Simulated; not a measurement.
# SrGaGe(100) (P-6m2 bulk, slab 10 Å thick): what a tunnelling microscope would see

Aim: relax SrGaGe(100) (P-6m2 bulk, slab 10 Å thick), then simulate its STM images at several biases.

Computed with an electronic-structure code (DFT PBE, scalar-relativistic, plane waves, PAW, unless a step's input says otherwise).

**1. The structure to begin with**

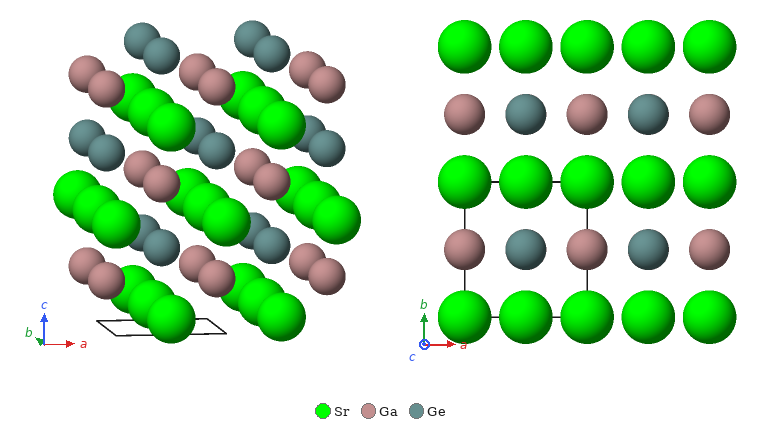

Start, viewed from the side (left, normal up) and from above (right); strontium green, gallium pink, germanium teal; 2×2 surface cells, with atoms on the cell's edges repeated; the outline under the slab is one cell, and the vacuum is left out.

Structure file:

```xyz
9
Lattice="4.2694 0.0000 0.0000 0.0000 4.7117 0.0000 0.0000 0.0000 26.8598" Properties=species:S:1:pos:R:3 pbc="T T T"
Sr    2.1347    0.0000    8.5000
Ga    0.0000    2.3558    9.7325
Ge    2.1347    2.3558   10.9649
Sr    0.0000    0.0000   12.1974
Ga    2.1347    2.3558   13.4299
Ge    0.0000    2.3558   14.6624
Sr    2.1347    0.0000   15.8948
Ga    0.0000    2.3558   17.1273
Ge    2.1347    2.3558   18.3598
```

Slab cut from the bulk at the bulk's listed lattice constants, lower half held.

**2. Relaxing the atoms**

input.yaml

```yaml
crystal:
  lattice:
    - [4.26940621, 0.0, 0.0]
    - [0.0, 4.7116895, 0.0]
    - [0.0, 0.0, 26.8597714246]
  atoms:
    - { symbol: Sr, position: [0.5, 0.0, 0.3164583892] }
    - { symbol: Ga, position: [0.0, 0.5, 0.3623437919] }
    - { symbol: Ge, position: [0.50000001, 0.5, 0.4082291946] }
    - { symbol: Sr, position: [0.0, 0.0, 0.4541145973] }
    - { symbol: Ga, position: [0.5, 0.5, 0.5] }
    - { symbol: Ge, position: [1.0e-08, 0.5, 0.5458854027] }
    - { symbol: Sr, position: [0.5, 0.0, 0.5917708054] }
    - { symbol: Ga, position: [0.0, 0.5, 0.6376562081] }
    - { symbol: Ge, position: [0.50000001, 0.5, 0.6835416108] }
basis:
  ecutwfc: 420.0
  fft_grid_basis: typed
kpoints:
  mp_grid: { grid: [6, 6, 1] }
hamiltonian:
  xc: pbe
  pseudopotentials: { kind: paw }
scf:
  occupations: { method: gaussian, width: 0.1 }
output:
  forces: true
  eigenvalues: true
efield:
  axis: 3
  dipole_correction: true
  ramp_width: 0.04
relax:
  adjacent_minimum: "off"
  f_tol: 0.04
  max_steps: 40
  constraints: [{ sites: [0, 1, 2, 3] }]
```

The run is started by

```console
$ dft run input.yaml --threads 1 --pin off --max-ram 2211MiB --backend cpu --events-out ev --progress --plain --runs-dir out
```

Output (excerpt; [...] marks lines left out):

```text
Warning: RAYON_NUM_THREADS=1 ignored (pool sized by the plan → 1); use --threads N
[...]
Pseudopotentials: kind: paw
Pseudopotential: Sr, paw, valence charge 10, recommended cutoff 420 eV (normal), Sr.paw
Pseudopotential: Ga, paw, valence charge 13, recommended cutoff 420 eV (normal), Ga.paw
Pseudopotential: Ge, paw, valence charge 14, recommended cutoff 420 eV (normal), Ge.paw
Functional definition: PBE
[...]
Crystal: 9 atoms, lattice volume = 540.314 Å³
Basis set: ecut = 420 eV, 10589 PW (Γ), exchange–correlation on 60×64×360 points (8 copies of the dense FFT grid, shifted against one another)
Bands: 67, of which v1, the nominal top of the filled ones, is band 56 counted from 1 (55 counted from 0)
Symmetry: 4 space group operations
Space group: Pmm2 (ITA 25), of the structure as read, at distance tolerance 8.1e-5 Å
k-points: 16 of 36
[...]
SCF iter   1: F=—  HF=-34869.050722 eV  |F-HF|=—  |Δ(HF+E_count)|=         —  Δρ=2.68e-3  dr2=1.54e0  ethr=1.77e-3  p=-0.290 e·Å  D=-9.70e-2 V/Å  ΔV_dip=2.61 eV  dr2_dipole=8.66e-1  V_vac-E_F(+/−)=4.87/2.26 eV  ⟨swp⟩=13.1  Hψ=6148  notcnv=0
[...]
relax step   1: F+E_penalty+E_count = -34869.00280903 eV  Δ(F+E_penalty+E_count) = +0.000e0 eV  max|allowed force component| = 3.802e-1 eV/Å  Δτ_max = 0.0000 Å  (6 SCF iters, dr2 threshold 4.00e-5 eV, accepted)
[...]
Free energy (F): -34869.093090 eV
[...]
E sigma→0 (E₀):  -34869.086403 eV
Entropy (-TS):   -0.013374 eV (-1.486 meV/atom)
Fermi energy:    1.586884 eV
Dipole field:    D = -0.108310 V/Å  (p = -0.323409 e·Å, saw-weighted, corrected)
Work function:   Φ+ = 5.1565 eV   Φ− = 2.2473 eV
Levels:          The Fermi level and band energies are counted from a zero that moves with the ramp; work functions are not
[...]
--- Forces (eV/Å), atoms counted from 1 ---
  atom   1  Sr     0.00000000     0.00000000     0.40227281
  atom   2  Ga     0.00000000     0.00000000    -1.04873930
  atom   3  Ge     0.00000000     0.00000000     0.50584797
  atom   4  Sr     0.00000000     0.00000000     0.14017010
  atom   5  Ga     0.00000000     0.00000000    -0.00130427
  atom   6  Ge     0.00000000     0.00000000     0.00355600
  atom   7  Sr     0.00000000     0.00000000    -0.00212286
  atom   8  Ga     0.00000000     0.00000000    -0.00068952
[...]
--- Band table (eV; the first three rows and the last of 16) ---
[...]
--- Relaxed structure (5 steps of the walk, 5 accepted, 0 SCFs on fresh bases) ---
  F+E_penalty+E_count = -34869.09308984 eV   max|allowed force component| = 3.556e-3 eV/Å
  atoms:
    - { symbol: Sr, position: [0.5, 0.0, 0.31645838919999997] }
    - { symbol: Ga, position: [0.0, 0.5, 0.3623437919] }
    - { symbol: Ge, position: [0.4999999999999999, 0.5, 0.4082291946] }
    - { symbol: Sr, position: [0.0, 0.0, 0.4541145973] }
    - { symbol: Ga, position: [0.5, 0.5, 0.5016623513671687] }
    - { symbol: Ge, position: [-1.32401585277601e-17, 0.5, 0.5498414934777242] }
    - { symbol: Sr, position: [0.5, 0.0, 0.5991051958117118] }
    - { symbol: Ga, position: [0.0, 0.5, 0.6473275616332212] }
    - { symbol: Ge, position: [0.4999999999999999, 0.5, 0.6947969632550609] }
```

Wall time 8.6 min (1 thread of Arm Neoverse N1, shared host); peak memory 0.84 GiB.

Relaxation path:

| step | energy from step 1 (eV/cell) | largest force component (eV/Å) |
| --- | --- | --- |
| 1 | 0.0000 | 0.3802 |
| 2 | -0.0766 | 0.2157 |
| 3 | -0.0896 | 0.0799 |
| 4 | -0.0899 | 0.0567 |
| 5 | -0.0903 | 0.0036 |

Step 1 is the start.

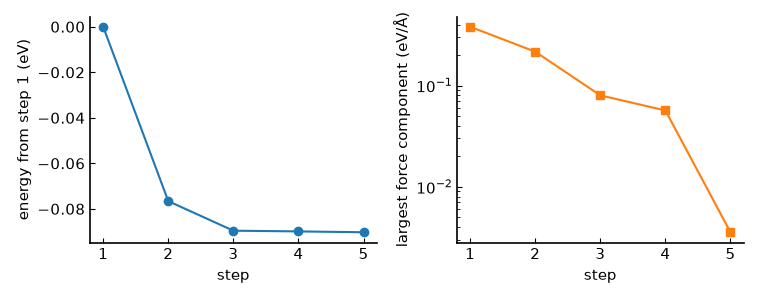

Energy and largest force along the relaxation.

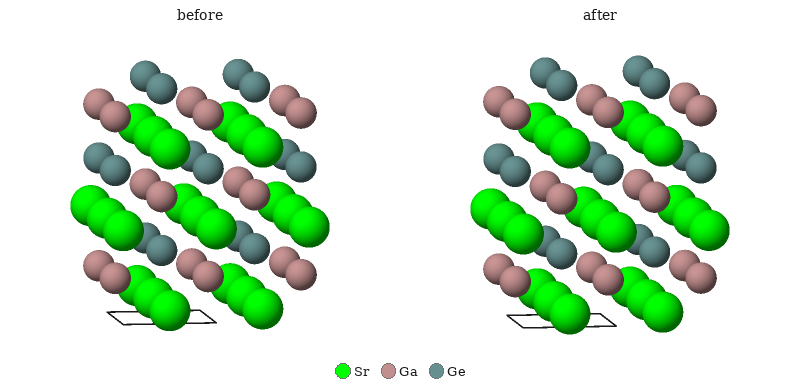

The structure before (left) and after (right) the relaxation, drawn at the same scale.

The cell repeats along c, and a dipole correction in the vacuum removes the field between the copies.

Atoms 1, 2, 3, 4 (counted from 1; the input counts from 0) are held at their places.

This gives work function 5.16 eV (top face), 2.25 eV (bottom face); dipole along +c -0.323 e·Å per cell.

(Continued in part 2 of 2.)
